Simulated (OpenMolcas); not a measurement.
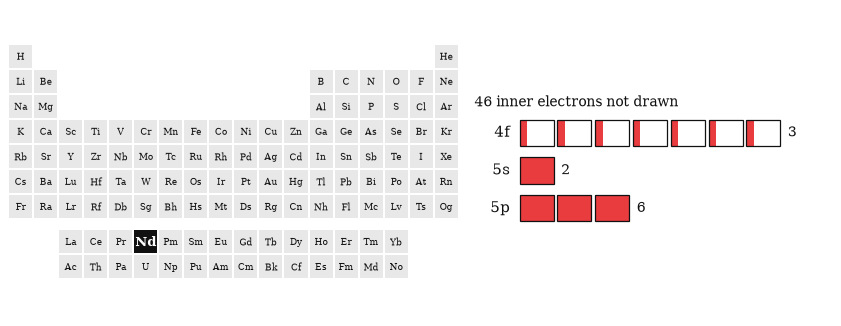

Left, the place of neodymium in the periodic table; right, the outer shells of the leading configuration of the lowest level: a box for each of the 2l + 1 orbitals, shaded by the share of the shell that is filled, with the electron count at the right.

Run report: Nd³⁺, multiconfigurational calculation (part 1 of 2)

Nd³⁺, among 4 point charges of −1.5 e at 2.4 Å, tetrahedron (Td), whose field is part of the energies. Computed at this level: state-averaged CASSCF, active space 3 electrons in the shell 4f, basis ANO-RCC-VTZP, DKH2 scalar Hamiltonian, spin-orbit coupling by RASSI with atomic mean-field integrals (OpenMolcas).

**Summary**

- outcome: converged
- energy of the lowest spin-free term: −9618.71493 hartree
- energy of the lowest spin-orbit level: −9618.73177 hartree
- largest spread among components of a term: 0.0 cm⁻¹
- hardware: 1 thread of AMD EPYC (Zen 5), 176 GiB of memory available, shared host
- wall time: 32 s

**Remarks**

Without dynamic correlation the splittings between terms come out too large, often by 20 to 50 %. Limits: high states of lower spin left out of the spin-orbit mixing; point charges have no covalency; spin-free states above about 49,000 cm⁻¹ are left out of the spin-orbit step.

**The input**
```
&GATEWAY
Coord
1

Nd 0.0 0.0 0.0
Basis=ANO-RCC-VTZP
Group=NoSym
NoMove
AngMom=0.0 0.0 0.0
AMFI
XField
4 Angstrom 0
1.385641 1.385641 1.385641 -1.500000
1.385641 -1.385641 -1.385641 -1.500000
-1.385641 1.385641 -1.385641 -1.500000
-1.385641 -1.385641 1.385641 -1.500000
&SEWARD
&RASSCF
FileOrb=start.orb
Symmetry=1
Spin=4
nActEl=3 0 0
Inactive=27
Ras2=7
CIRoot=35 35 1
SDav=35
CIMx=300
Iter=120 100
PrWF=0.3
OrbListing=Nothing
MaxOrb=0
>>> COPY $Project.JobIph JOB001
&RASSCF
FileOrb=start.orb
Symmetry=1
Spin=2
nActEl=3 0 0
Inactive=27
Ras2=7
CIRoot=112 112 1
SDav=112
CIMx=300
Iter=120 100
PrWF=0.3
OrbListing=Nothing
MaxOrb=0
CIOnly
>>> COPY $Project.JobIph JOB002
&RASSI
NrOfJobIphs=2 35 89
1 2 3 4 5 6 7 8 9 10 11 12 13 14 15 16 17 18 19 20 21 22 23 24 25 26 27
28 29 30 31 32 33 34 35
1 2 3 4 5 6 7 8 9 10 11 12 13 14 15 16 17 18 19 20 21 22 23 24 25 26 27
28 29 30 31 32 33 34 35 36 37 38 39 40 41 42 43 44 45 46 47 48 49 50 51
52 53 54 55 56 57 58 59 60 61 62 63 64 65 66 67 68 69 70 71 72 73 74 75
76 77 78 79 80 81 82 83 84 85 86 87 88 89
IphNames
JOB001
JOB002
EJob
SpinOrbit
DIPRint=1.0
SOCoupling=1000.0
Subsets=2
Property=9
'ANGMOM' 1 'ANGMOM' 2 'ANGMOM' 3 'MLTPL  1' 1 'MLTPL  1' 2 'MLTPL  1' 3
'AMFI' 1 'AMFI' 2 'AMFI' 3
SOProperty=3
'ANGMOM' 1 'ANGMOM' 2 'ANGMOM' 3
```

The file start.orb holds starting orbitals from an earlier step. A driver script formed the levels outside the program, from RASSI's spin-orbit matrix and the active-space energies, averaged over the components of each term or state.

Run as:
```bash
OMP_NUM_THREADS=1 MOLCAS_MEM=2252 MOLCAS_PROJECT=a pymolcas a.inp > a.log  # once for each step of the input, in one work folder
```

**The program's output (extracts)**
```
--- SEWARD ---
Basis set label: ND.ANO-RCC...8S7P5D3F2G1H.

      Electronic valence basis set:
      ------------------
      Associated Effective Charge  60.000000 au
      Associated Actual Charge     60.000000 au
      Nuclear Model: Point charge

      Shell  nPrim  nBasis  Cartesian Spherical Contaminant
         s      25       8        X
         p      22       7        X
         d      15       5                 X
         f      11       3                 X
         g       4       2                 X
         h       2       1                 X
                  Relativistic Douglas-Kroll-Hess integrals:
                    - DKH order of Hamiltonian: 2
                    - DKH order of Properties : 0
                  Atomic mean-field integrals
--- RASSCF ---
Wave function specifications:
      -----------------------------

      Number of closed shell electrons          54
      Number of electrons in active shells       3
      Max number of holes in RAS1 space          0
      Max nr of electrons in RAS3 space          0
      Number of inactive orbitals               27
      Number of active orbitals                  7
      Number of secondary orbitals              70
      Spin quantum number                      1.5
      State symmetry                             1
Orbital specifications:
      -----------------------

      Symmetry species                           1
                                                 a
      Frozen orbitals                            0
      Inactive orbitals                         27
      Active orbitals                            7
      RAS1 orbitals                              0
      RAS2 orbitals                              7
      RAS3 orbitals                              0
      Secondary orbitals                        70
      Deleted orbitals                           0
      Number of basis functions                104
      Number of CSFs                            35
      Number of root(s) required                35
      Iter CI   SX   CI       RASSCF       Energy    max ROT     max BLB   max BLB  Level Ln srch  Step   QN
          iter iter root      energy       change     param      element    value   shift minimum  type update
 Nr of preliminary CI iterations:   1
      Total energies have been shifted. Add                -9000.00 au
        1   1   12    0  -618.54898674    0.00E+00  -7.93E-02   27  43 1 -2.03E-01*  0.30   0.00    SX    NO
        2   1   13    0  -618.63326545   -8.43E-02* -3.96E-02   23  56 1  8.07E-02*  0.58   0.00    SX    NO
        3   1   12    0  -618.64608941   -1.28E-02* -1.16E-02   15  37 1 -3.03E-02*  0.47   0.00    SX    NO
        4   1   12    0  -618.64788163   -1.79E-03* -6.35E-03   21  54 1  1.18E-02*  0.52   0.00    SX    NO
        5   1   11    0  -618.64820239   -3.21E-04*  1.36E-03   15  37 1 -4.84E-03*  0.50   0.76    QN   YES
        6   1    8    0  -618.64826523   -6.28E-05*  6.37E-04   26  50 1  1.80E-03*  0.51   1.18    QN   YES
        7   1    8    0  -618.64827149   -6.26E-06*  3.38E-04   26  50 1  6.68E-04*  0.51   1.37    QN   YES
        8   1    7    0  -618.64827239   -8.97E-07* -4.14E-05   27  40 1 -1.08E-04*  0.51   1.11    QN   YES
        9   1    6    0  -618.64827242   -3.50E-08* -1.54E-05   27  40 1 -4.35E-05   0.51   1.28    QN   YES
       10   1    5    0  -618.64827243   -3.63E-09   1.12E-05   27  40 1 -5.31E-06   0.51   1.08    QN   YES
      Convergence after 10 iterations
       11   1    5    0  -618.64827243   -1.27E-10   1.12E-05   24  37 1  1.09E-06   0.51   1.08    QN   YES
      Natural orbitals and occupation numbers for root  1
      sym 1:   0.433028   0.202774   0.499381   0.499381   0.433028   0.433028   0.499381
      Natural orbitals and occupation numbers for root  2
      sym 1:   0.589503   0.098202   0.510866   0.792074   0.186438   0.449469   0.373448
      Natural orbitals and occupation numbers for root  3
      sym 1:   0.794575   0.423697   0.564251   0.026407   0.685813   0.305645   0.199613
::    RASSCF root number  1 Total energy:  -9618.71493149
::    RASSCF root number  2 Total energy:  -9618.71483975
::    RASSCF root number  3 Total energy:  -9618.71483975
::    RASSCF root number  4 Total energy:  -9618.71483975
::    RASSCF root number  5 Total energy:  -9618.71473023
::    RASSCF root number  6 Total energy:  -9618.71473023
::    RASSCF root number  7 Total energy:  -9618.71473023
::    RASSCF root number  8 Total energy:  -9618.71454834
::    RASSCF root number  9 Total energy:  -9618.71424213
::    RASSCF root number 10 Total energy:  -9618.71424213
::    RASSCF root number 11 Total energy:  -9618.71424213
::    RASSCF root number 12 Total energy:  -9618.71419623
::    RASSCF root number 13 Total energy:  -9618.71419623
::    RASSCF root number 14 Total energy:  -9618.64883921
::    RASSCF root number 15 Total energy:  -9618.64833396
::    RASSCF root number 16 Total energy:  -9618.64833396
::    RASSCF root number 17 Total energy:  -9618.64833396
::    RASSCF root number 18 Total energy:  -9618.64828785
::    RASSCF root number 19 Total energy:  -9618.64803309
::    RASSCF root number 20 Total energy:  -9618.64803309
::    RASSCF root number 21 Total energy:  -9618.64803309
::    RASSCF root number 22 Total energy:  -9618.61108759
::    RASSCF root number 23 Total energy:  -9618.61080015
::    RASSCF root number 24 Total energy:  -9618.61080015
::    RASSCF root number 25 Total energy:  -9618.61080015
::    RASSCF root number 26 Total energy:  -9618.61059331
::    RASSCF root number 27 Total energy:  -9618.61059331
::    RASSCF root number 28 Total energy:  -9618.60960037
::    RASSCF root number 29 Total energy:  -9618.60960037
::    RASSCF root number 30 Total energy:  -9618.60960037
--- RASSCF ---
Wave function specifications:
      -----------------------------

      Number of closed shell electrons          54
      Number of electrons in active shells       3
      Max number of holes in RAS1 space          0
      Max nr of electrons in RAS3 space          0
      Number of inactive orbitals               27
      Number of active orbitals                  7
      Number of secondary orbitals              70
      Spin quantum number                      0.5
      State symmetry                             1
Orbital specifications:
      -----------------------

      Symmetry species                           1
                                                 a
      Frozen orbitals                            0
      Inactive orbitals                         27
      Active orbitals                            7
      RAS1 orbitals                              0
      RAS2 orbitals                              7
      RAS3 orbitals                              0
      Secondary orbitals                        70
      Deleted orbitals                           0
      Number of basis functions                104
      Number of CSFs                           112
      Number of root(s) required               112
      Iter CI   SX   CI       RASSCF       Energy    max ROT     max BLB   max BLB  Level Ln srch  Step   QN
          iter iter root      energy       change     param      element    value   shift minimum  type update
 Nr of preliminary CI iterations:   1
        1   1    0    0 -9618.54803405    0.00E+00   0.00E+00   31  65 1 -7.01E-03*  0.00   0.00    SX    NO
      Natural orbitals and occupation numbers for root  1
      sym 1:   0.413149   0.396183   0.479046   0.450837   0.431630   0.407877   0.421278
      Natural orbitals and occupation numbers for root  2
      sym 1:   0.475290   0.395398   0.417117   0.416340   0.407721   0.456327   0.431808
      Natural orbitals and occupation numbers for root  3
      sym 1:   0.422679   0.395634   0.410458   0.473131   0.440125   0.404437   0.453535
::    RASSCF root number  1 Total energy:  -9618.64946435
::    RASSCF root number  2 Total energy:  -9618.64946435
::    RASSCF root number  3 Total energy:  -9618.64946435
::    RASSCF root number  4 Total energy:  -9618.64942228
::    RASSCF root number  5 Total energy:  -9618.64942228
::    RASSCF root number  6 Total energy:  -9618.64921532
::    RASSCF root number  7 Total energy:  -9618.64921532
::    RASSCF root number  8 Total energy:  -9618.64921532
::    RASSCF root number  9 Total energy:  -9618.64913069
::    RASSCF root number 10 Total energy:  -9618.64913069
::    RASSCF root number 11 Total energy:  -9618.64913069
::    RASSCF root number 12 Total energy:  -9618.62776423
::    RASSCF root number 13 Total energy:  -9618.62776423
::    RASSCF root number 14 Total energy:  -9618.62776423
::    RASSCF root number 15 Total energy:  -9618.62771944
::    RASSCF root number 16 Total energy:  -9618.62771944
::    RASSCF root number 17 Total energy:  -9618.62768783
::    RASSCF root number 18 Total energy:  -9618.62768783
::    RASSCF root number 19 Total energy:  -9618.62768783
::    RASSCF root number 20 Total energy:  -9618.62765327
::    RASSCF root number 21 Total energy:  -9618.61650769
::    RASSCF root number 22 Total energy:  -9618.61650769
::    RASSCF root number 23 Total energy:  -9618.61650769
::    RASSCF root number 24 Total energy:  -9618.61635561
::    RASSCF root number 25 Total energy:  -9618.61635561
::    RASSCF root number 26 Total energy:  -9618.61627906
::    RASSCF root number 27 Total energy:  -9618.61627906
::    RASSCF root number 28 Total energy:  -9618.61627906
::    RASSCF root number 29 Total energy:  -9618.61616028
::    RASSCF root number 30 Total energy:  -9618.61569759
```

(Continued in part 2.)
